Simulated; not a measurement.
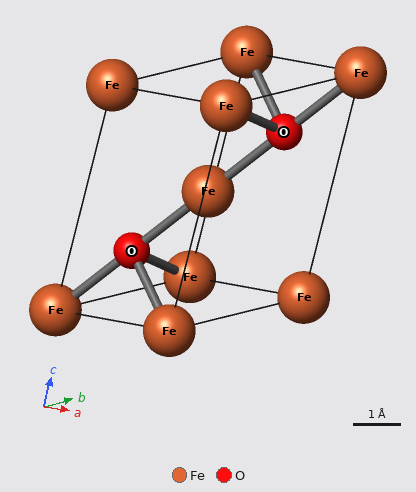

Figure 1. The structure as given in the input (ball-and-stick view of the reduced cell, seen at an oblique angle). Near neighbours in the crystal (not all of them lie inside the picture): Fe has 6 O at 2.20 Å; O has 6 Fe at 2.20 Å.

**FeO: single-point calculation (part 1 of 2)**

The run: single-point calculation of FeO (Fm-3m, 4 atoms in the cell). Method and program: DFT PBE+U, scalar-relativistic, plane waves, PAW, Ueff = 4 eV on Fe d, spin-polarised.

The structure derives from an entry of the Crystallography Open Database. Figures and captions count atoms from 1; the log counts them from 0 in places.

Input file:
```yaml
crystal:
  lattice:
    - [-2.2025485815, -2.2025485815, 4.405097163]
    - [-4.405097163, -2.2025485815, 2.2025485815]
    - [-2.2025485815, -4.405097163, 2.2025485815]
  atoms:
    - { symbol: Fe, position: [0.0, 0.0, 0.0], spin: 4.0 }
    - { symbol: O, position: [1.25, -0.75, -0.75] }
    - { symbol: Fe, position: [0.5, 0.5, 0.5], spin: 4.0 }
    - { symbol: O, position: [1.75, -0.25, -0.25] }
basis:
  ecutwfc: 420
  ecutrho_ratio: 4
kpoints:
  mp_grid: { grid: [5, 5, 5] }
hamiltonian:
  xc: pbe
  hubbard: { sites: [{ species: Fe, l: d, u_eff: 4.0 }] }
  pseudopotentials: { kind: paw, frozen_core: stored }
scf:
  occupations: { method: gaussian, width: 0.05 }
output:
  forces: true
  stress: true
  eigenvalues: true
  populations: true
  hubbard: { sites: [{ species: Fe, l: d }] }
magnetization:
  spin_polarized: true
```

Run on 1 thread of Intel Xeon @ 2.50GHz (Skylake/Cascade Lake), 64 GiB of memory available, shared host.

Launch command:
```bash
dft run input.yaml --threads 1 --pin off --max-ram 2560MiB --backend cpu --events-out ev --progress --plain --runs-dir out
```

Output:
```
basis.fft_grid_basis auto: the FFT boxes are laid along the combinations [[1, 0, -1], [0, 1, -1], [0, 0, 1]] of the cell's own vectors, 3.115, 3.115 and 5.395 Å long. The dense box has 24×24×40 points. Along the cell's own vectors, as sized, it would have 40×40×40, 2.78 times as many. Of the 24 symmetry operations that the crystal satisfies within crystal.symmetry.tolerance (time reversal apart; of a slab, those that keep its plane) the dense box along the cell's own vectors carries 24, and the one as laid loses 16 of those. basis.fft_grid_basis: typed keeps the cell's own vectors: state it where this run's energies or levels are differenced outside the engine with another run's, or held beside a run that keeps those vectors.
Fe: projections on atomic orbitals take those of the free atom [Ne] 3s2 3p6 3d6 4s2, of charge +0.00 (hamiltonian.pseudopotentials.projection_atoms); the dataset's partial waves leave at most 1.1e-6 of an orbital's norm unspanned inside its sphere
O: projections on atomic orbitals take those of the free atom [He] 2s2 2p4, of charge +0.00 (hamiltonian.pseudopotentials.projection_atoms); the dataset's partial waves leave at most 1.9e-8 of an orbital's norm unspanned inside its sphere
Engine: dft, x86_64-unknown-linux-gnu
Pseudopotentials: kind: paw
Pseudopotential: Fe, paw, valence charge 16, recommended cutoff 420 eV (normal), Fe.paw
Pseudopotential: O, paw, valence charge 6, recommended cutoff 420 eV (normal), O.paw
Functional definition: PBE
  parameter kappa = 0.804
  parameter beta = 0.06672455060314922
  exchange = pbe_x(kappa = kappa, mu = beta*pi^2/3)
  correlation = pbe_c(beta = beta)
Crystal: 4 atoms, lattice volume = 42.740 Å³
Basis set: ecut = 420 eV, 821 PW (Γ), FFT grids on a1−a3, a2−a3, a3, exchange–correlation on 48×48×80 points (8 copies of the dense FFT grid, shifted against one another)
Bands: 32, of which v1, the nominal top of the filled ones, is band 22 counted from 1 (21 counted from 0)
Symmetry: 24 space group operations
Space group: Fm-3m (ITA 225), of the structure as read, at distance tolerance 3.5e-5 Å
Magnetic group: BNS 225.116 (UNI 1618), of the structure as read, at distance tolerance 3.5e-5 Å
k-points: 19 of 125
Non-local potential: Fe, projectors of the file, l = 0: 3, l = 1: 2, l = 2: 3, l = 3: 1
Non-local potential: O, projectors of the file, l = 0: 2, l = 1: 2, l = 2: 1
PAW form: soft (Blöchl's): semilocal exchange-correlation on the pseudo side does not see the compensation charge
PAW one-centre angular grid: Fe, 590 points (default); XC on 64 Gauss nodes
PAW one-centre angular grid: O, 110 points (default); XC on 64 Gauss nodes
Initial density: superposition of atomic densities (chi_scale 0.1, normalization cell, long waves kept (reshape's long-wave potential 0.00 eV rms))
Starting moments: Σ|m| = 8 μB on 2 of 4 sites
Initial wavefunctions: pseudopotential atomic-orbital guess
Functional: x = pbe(κ = 0.804, μ = 0.2195149727645171), c = pbe(β = 0.06672455060314922)
SCF iter   1: F=—  HF=-10091.189743 eV  |F-HF|=—  |Δ(HF+E_count)|=         —  Δρ=1.06e-1 (↑6.56e-2 ↓1.06e-1)  dr2=9.45e0  dr2_m=4.15e-1  M=8.000 μB ∫|m|=8.000 μB  β_m=0.30  ethr=3.10e-3  ⟨swp⟩=5.3  Hψ=4232  notcnv=0  defer=1
preconditioner: auto → Kerker (q_TF=auto, 2.742 Å⁻¹)  [metal: Δε(μ)=0.008 eV  Ē_g=12.368 eV  σ=0.050 eV  W_gap=0.09  n_scr=16 (ndim 8)  ℏωp=30.1 eV  f_vac=0.000  D(μ)=4.46/eV (n_scr^D=60)]
spin=Collinear: Kerker preconditioning applied to the charge; magnetization (m = ρ↑ − ρ↓) channel mixes plain (no charge-response kernel on spin).
SCF iter   2: F=—  HF=-10089.888702 eV  |F-HF|=—  |Δ(HF+E_count)|=    1.30e0  Δρ=3.17e-2 (↑3.17e-2 ↓2.97e-2)  dr2=7.77e-1  dr2_m=1.36e-1  M=8.016 μB ∫|m|=8.016 μB  β_m=1.00  ethr=3.10e-3  ⟨swp⟩=3.4  Hψ=2686  notcnv=0  defer=115
SCF iter   3: F=—  HF=-10090.141671 eV  |F-HF|=—  |Δ(HF+E_count)|=   2.53e-1  Δρ=1.84e-2 (↑1.84e-2 ↓1.23e-2)  dr2=1.81e-1  dr2_m=1.68e-2  M=8.047 μB ∫|m|=8.062 μB  β_m=1.00  ethr=1.77e-3  ⟨swp⟩=2.4  Hψ=2131  notcnv=0  defer=117
SCF iter   4: F=—  HF=-10090.295880 eV  |F-HF|=—  |Δ(HF+E_count)|=   1.54e-1  Δρ=5.26e-3 (↑5.26e-3 ↓5.16e-3)  dr2=1.68e-2  dr2_m=9.75e-4  M=8.048 μB ∫|m|=8.075 μB  β_m=1.00  ethr=4.12e-4  ⟨swp⟩=2.3  Hψ=1912  notcnv=0  defer=117
SCF iter   5: F=—  HF=-10090.389609 eV  |F-HF|=—  |Δ(HF+E_count)|=   9.37e-2  Δρ=2.87e-3 (↑2.48e-3 ↓2.87e-3)  dr2=5.92e-3  dr2_m=2.86e-4  M=8.048 μB ∫|m|=8.079 μB  β_m=0.30  ethr=3.81e-5  ⟨swp⟩=2.1  Hψ=2028  notcnv=0  defer=117
Mixer restart at iter 5: flushing history
spin-set hold released at iteration 5 (site moments contracting): the magnetisation degrees of freedom join the quasi-Newton model from the next iteration; the mixer history was flushed
SCF iter   6: F=—  HF=-10090.433109 eV  |F-HF|=—  |Δ(HF+E_count)|=   4.35e-2  Δρ=3.99e-3 (↑1.86e-3 ↓3.99e-3)  dr2=4.80e-3  dr2_m=1.27e-3  M=8.048 μB ∫|m|=8.078 μB  β_m=0.65  ethr=1.35e-5  ⟨swp⟩=1.5  Hψ=1203  notcnv=0  defer=117
SCF iter   7: F=—  HF=-10090.548647 eV  |F-HF|=—  |Δ(HF+E_count)|=   1.16e-1  Δρ=2.17e-2 (↑9.37e-4 ↓2.17e-2)  dr2=4.95e-2  dr2_m=4.55e-2  M=8.016 μB ∫|m|=8.046 μB  β_m=0.54  ethr=1.09e-5  ⟨swp⟩=2.0  Hψ=2304  notcnv=0  defer=117  recentre
SCF iter   8: F=—  HF=-10090.483164 eV  |F-HF|=—  |Δ(HF+E_count)|=   6.55e-2  Δρ=9.86e-3 (↑1.53e-3 ↓9.86e-3)  dr2=1.29e-2  dr2_m=9.13e-3  M=8.024 μB ∫|m|=8.055 μB  β_m=0.64  ethr=1.09e-5  ⟨swp⟩=2.6  Hψ=2341  notcnv=0  defer=114
SCF iter   9: F=—  HF=-10090.478063 eV  |F-HF|=—  |Δ(HF+E_count)|=   5.10e-3  Δρ=5.61e-3 (↑8.12e-4 ↓5.61e-3)  dr2=4.23e-3  dr2_m=3.09e-3  M=8.018 μB ∫|m|=8.052 μB  β_m=0.82  ethr=1.09e-5  ⟨swp⟩=2.8  Hψ=2165  notcnv=0  defer=114
SCF iter  10: F=—  HF=-10090.474257 eV  |F-HF|=—  |Δ(HF+E_count)|=   3.81e-3  Δρ=1.28e-3 (↑4.44e-4 ↓1.28e-3)  dr2=6.05e-4  dr2_m=1.47e-4  M=8.017 μB ∫|m|=8.052 μB  β_m=0.91  ethr=9.61e-6  ⟨swp⟩=1.6  Hψ=1309  notcnv=0  defer=114
SCF iter  11: F=—  HF=-10090.474297 eV  |F-HF|=—  |Δ(HF+E_count)|=   3.94e-5  Δρ=4.36e-4 (↑9.71e-5 ↓4.36e-4)  dr2=3.85e-5  dr2_m=1.70e-5  M=8.017 μB ∫|m|=8.052 μB  β_m=0.90  ethr=1.38e-6  ⟨swp⟩=2.1  Hψ=1508  notcnv=0  defer=114
SCF iter  12: F=—  HF=-10090.474282 eV  |F-HF|=—  |Δ(HF+E_count)|=   1.42e-5  Δρ=3.50e-4 (↑1.01e-4 ↓3.50e-4)  dr2=1.89e-5  dr2_m=1.06e-5  M=8.017 μB ∫|m|=8.052 μB  β_m=0.95  ethr=8.74e-8  ⟨swp⟩=2.0  Hψ=1928  notcnv=0  defer=114
SCF iter  13: F=—  HF=-10090.474260 eV  |F-HF|=—  |Δ(HF+E_count)|=   2.23e-5  Δρ=9.37e-5 (↑2.28e-5 ↓9.37e-5)  dr2=1.15e-6  dr2_m=9.61e-7  M=8.017 μB ∫|m|=8.052 μB  β_m=0.98  ethr=4.30e-8  ⟨swp⟩=2.7  Hψ=1941  notcnv=0  defer=114
SCF iter  14: F=—  HF=-10090.474259 eV  |F-HF|=—  |Δ(HF+E_count)|=   1.06e-6  Δρ=1.44e-5 (↑8.31e-6 ↓1.44e-5)  dr2=1.11e-7  dr2_m=1.36e-8  M=8.017 μB ∫|m|=8.052 μB  β_m=0.99  ethr=2.62e-9  ⟨swp⟩=2.1  Hψ=1626  notcnv=0  defer=114
SCF iter  15: F=-10090.474259 eV  HF=-10090.474259 eV  |F-HF|=2.98e-9  |Δ(HF+E_count)|=   9.57e-9  Δρ=2.94e-6 (↑1.36e-6 ↓2.94e-6)  dr2=2.17e-9  dr2_m=7.49e-10  M=8.017 μB ∫|m|=8.052 μB  ethr=2.27e-10  ⟨swp⟩=8.2  Hψ=4426  notcnv=0
SCF 1 converged in 15 iterations: F = -10090.474259 eV  dr2 = 2.17e-9
  greatest PAW one-centre occupation: 1.004 electrons in one spin orbital (limit 2), on the Fe atom at site 2 (counted from 0), in its partial waves of l = 1
Following the negative reading down, search 1: the free energy F (with its fill's electron-count term) along its direction. At the converged state itself: F - F(close) = -3.238e-10 eV
  point 1 (+, 4.0e-4 eV away): F - F(close) = -1.086e-3 eV
  point 2 (+, 1.6e-3 eV away): F - F(close) = -4.571e-3 eV
  point 3 (+, 6.4e-3 eV away): F - F(close) = -1.936e-2 eV
  point 4 (+, 2.6e-2 eV away): F - F(close) = -8.026e-2 eV
  point 5 (+, 1.0e-1 eV away): F - F(close) = -3.683e-1 eV
  point 6 (+, 4.1e-1 eV away): F - F(close) = -1.063e0 eV
  point 7 (+, 1.6e0 eV away): F - F(close) = -1.392e0 eV
  point 8 (+, 6.6e0 eV away): F - F(close) = -1.391e0 eV
  point 9 (-, 1.0e-1 eV away): F - F(close) = -1.585e-1 eV
  point 10 (-, 4.1e-1 eV away): F - F(close) = -2.592e-1 eV
  point 11 (-, 1.6e0 eV away): F - F(close) = -2.742e-1 eV
  point 12 (-, 6.6e0 eV away): F - F(close) = -1.245e-1 eV
Initial density: handed on by an earlier stage of this run
Starting moments: Σ|m| = 8 μB on 2 of 4 sites; this step starts from the density that it was given
Initial wavefunctions: those handed on with the density
iter 1 solved again at ethr=9.96e-4 eV; its pass at ethr=3.10e-3 eV (dr2=4.38e-1 eV) is discarded
SCF iter   1: F=—  HF=-10092.113260 eV  |F-HF|=—  |Δ(HF+E_count)|=         —  Δρ=1.94e-2 (↑1.94e-2 ↓1.84e-2)  dr2=4.37e-1  dr2_m=1.05e-2  M=8.000 μB ∫|m|=8.015 μB  β_m=0.30  ethr=9.96e-4  ⟨swp⟩=1.2  Hψ=5551  notcnv=0
preconditioner: auto → none  [insulator: Δε(μ)=0.403 eV  Ē_g=13.016 eV  σ=0.050 eV  W_gap=1.00  n_scr=16 (ndim 8)  ℏωp=30.1 eV  f_vac=0.000  D(μ)=0.00/eV (n_scr^D=0)  ε∞_Penn≈6.3]
SCF iter   2: F=—  HF=-10091.998536 eV  |F-HF|=—  |Δ(HF+E_count)|=   1.15e-1  Δρ=4.93e-3 (↑3.68e-3 ↓4.93e-3)  dr2=1.46e-2  dr2_m=3.05e-3  M=8.000 μB ∫|m|=8.013 μB  β_m=0.28  ethr=9.92e-4  ⟨swp⟩=2.8  Hψ=2155  notcnv=0
SCF iter   3: F=—  HF=-10091.998218 eV  |F-HF|=—  |Δ(HF+E_count)|=   3.18e-4  Δρ=2.94e-3 (↑1.84e-3 ↓2.94e-3)  dr2=3.39e-4  dr2_m=1.97e-3  M=8.000 μB ∫|m|=8.013 μB  β_m=0.54  ethr=3.31e-5  ⟨swp⟩=2.0  Hψ=1828  notcnv=0  defer=59
SCF iter   4: F=—  HF=-10092.002636 eV  |F-HF|=—  |Δ(HF+E_count)|=   4.42e-3  Δρ=1.25e-3 (↑1.25e-3 ↓6.69e-4)  dr2=4.45e-4  dr2_m=2.16e-4  M=8.000 μB ∫|m|=8.012 μB  β_m=0.51  ethr=7.71e-7  ⟨swp⟩=2.0  Hψ=1940  notcnv=0  defer=59
SCF iter   5: F=—  HF=-10092.002781 eV  |F-HF|=—  |Δ(HF+E_count)|=   1.45e-4  Δρ=2.34e-4 (↑2.34e-4 ↓1.74e-4)  dr2=2.49e-6  dr2_m=1.57e-5  M=8.000 μB ∫|m|=8.011 μB  β_m=0.76  ethr=7.71e-7  ⟨swp⟩=2.0  Hψ=1747  notcnv=0  defer=59
SCF iter   6: F=—  HF=-10092.002795 eV  |F-HF|=—  |Δ(HF+E_count)|=   1.35e-5  Δρ=6.40e-5 (↑4.51e-5 ↓6.40e-5)  dr2=9.28e-7  dr2_m=9.71e-7  M=8.000 μB ∫|m|=8.011 μB  β_m=0.77  ethr=5.67e-9  ⟨swp⟩=2.4  Hψ=1969  notcnv=0  defer=59
iter 7 met the thresholds in force, and the SCF goes on: an eigenvalue changes by 0.27 meV, over its tolerance of 0.07 meV (output.eigenvalues, Limitations)
SCF iter   7: F=-10092.002795 eV  HF=-10092.002795 eV  |F-HF|=1.37e-8  |Δ(HF+E_count)|=   3.98e-7  Δρ=1.56e-5 (↑1.48e-5 ↓1.56e-5)  dr2=2.76e-8  dr2_m=7.34e-8  M=8.000 μB ∫|m|=8.011 μB  β_m=0.88  ethr=2.27e-10  ⟨swp⟩=5.9  Hψ=5174  notcnv=0
SCF iter   8: F=-10092.002795 eV  HF=-10092.002795 eV  |F-HF|=4.46e-10  |Δ(HF+E_count)|=   3.00e-8  Δρ=1.84e-6 (↑1.01e-6 ↓1.84e-6)  dr2=1.06e-9  dr2_m=5.71e-10  M=8.000 μB ∫|m|=8.011 μB  ethr=6.27e-11  ⟨swp⟩=1.9  Hψ=3630  notcnv=0
SCF 2 converged in 8 iterations: F = -10092.002795 eV  dr2 = 1.06e-9
  greatest PAW one-centre occupation: 1.005 electrons in one spin orbital (limit 2), on the Fe atom at site 2 (counted from 0), in its partial waves of l = 1
The result is that of the SCF that stage 1 started: 1.5 eV lower in free energy than the state whose close was followed first; 15 iterations were spent on what was left
Symmetry: 4 space group operations
k-points: 39 of 125
Initial density: read from a saved state, or passed on in memory by an earlier SCF of this step, an earlier step, the calling program or the single point that the run made first
Initial wavefunctions: those read from a saved state, or passed on in memory by an earlier step or the calling program
iter 1 solved again at ethr=2.40e-12 eV; its pass at ethr=2.27e-6 eV (dr2=1.06e-9 eV) is discarded
```

The PBE+U single point behind this (4 atoms in its input) took 2 min on one thread of Intel Xeon Platinum 8259CL (Skylake/Cascade Lake). The machine was shared, and the program was a development build.
